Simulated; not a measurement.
Li

Input file:

```
crystal:
  lattice:
    - [3.111, 0.0, 0.0]
    - [-1.5555, 2.6942050312, 0.0]
    - [0.0, 0.0, 5.093]
  atoms:
    - { symbol: Li, position: [0.3333333333, 0.6666666667, 0.25] }
    - { symbol: Li, position: [0.6666666667, 0.3333333333, 0.75] }
basis:
  ecutwfc: 500
kpoints:
  mp_grid: { grid: [15, 15, 8] }
hamiltonian:
  xc: r2scan
scf:
  occupations: { method: gaussian, width: 0.1 }
output:
  forces: true
  stress: true
  eigenvalues: true
  write_density: true
  write_potential: true
  elf: true
  volumetric_format: npy
relax:
  adjacent_minimum: "off"
  f_tol: 0.005
  max_steps: 80
  cell: { stress_tol: 0.05 }
```

Command:

```sh
dft run input.yaml --threads 1 --pin off --max-ram 2560MiB --backend cpu --events-out ev --progress --plain --runs-dir out
```

Below, planes, directions and counts refer to the conventional cell (a = 3.09 Å, b = 3.09 Å, c = 5.06 Å, α = 90.00°, β = 90.00°, γ = 120.00°).

The fields are those of the relaxed geometry.

Space group P6₃/mmc.

Level of theory: DFT r2SCAN, scalar-relativistic, plane waves, PAW.

The density is the valence pseudo-density of a PAW calculation; it isn't the true density close to the nuclei.

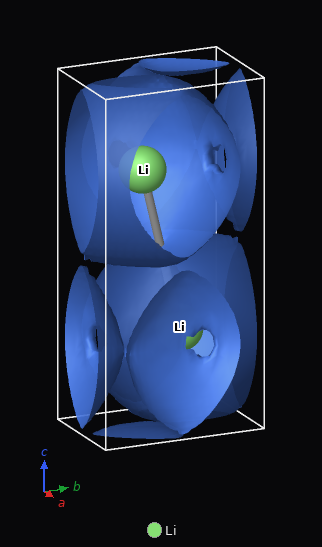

Figure 1. Isosurface of the electron localisation function at 0.55 (blue), seen slightly off an axis. Only the valence region is drawn (cores and ρ < 0.01 e/Å³ removed). Sticks mark near contacts.

### Describe the localisation domains.

At this value the surface marks out one network that runs through the whole crystal, counted in one cell of 2 atoms. Regions shared between cells count once. There are no localised bonds or lone pairs at this value.


Li–Li (3.09 Å): the ELF reaches about 0.55 near the midpoint.

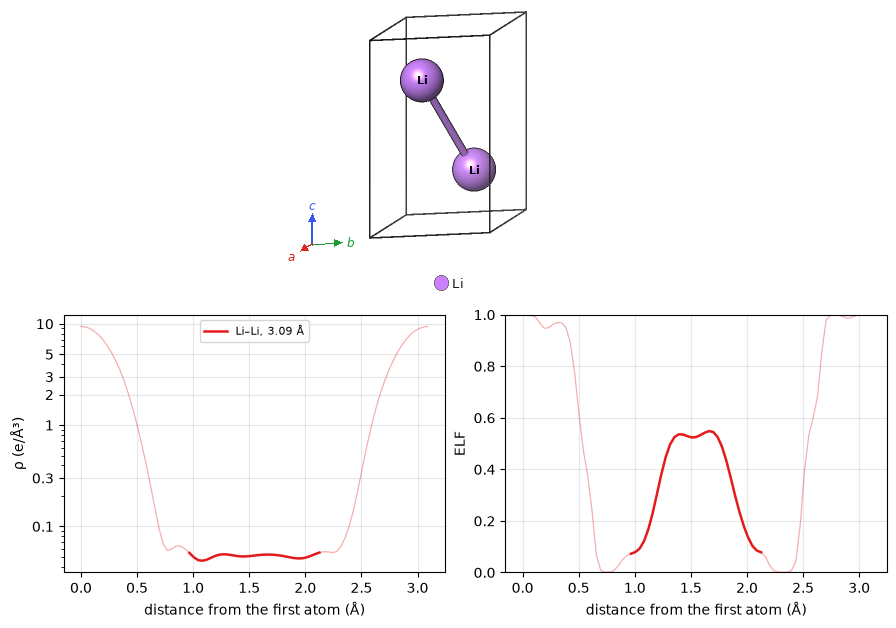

Figure 2. Valence charge density (pseudo) and ELF along straight lines between neighbouring atoms. Thin, pale parts lie inside the atomic spheres. The structure is drawn too.

### What can be read from the curves?

Li–Li (3.09 Å): ρ at the midpoint is about 0.05 e/Å³, with its minimum of 0.05 e/Å³ about 1.1 Å from Li; the ELF reaches about 0.55 near the midpoint.

### Does the calculation make it a metal, or give it a gap?

It is gapless in this calculation (a metal or semimetal).

Cost: the r2SCAN cell relaxation behind this (2 atoms in its input) took 32 s on one thread of Arm Neoverse N1, with a peak memory of 0.35 GiB. The host was shared, and the program was a development build.
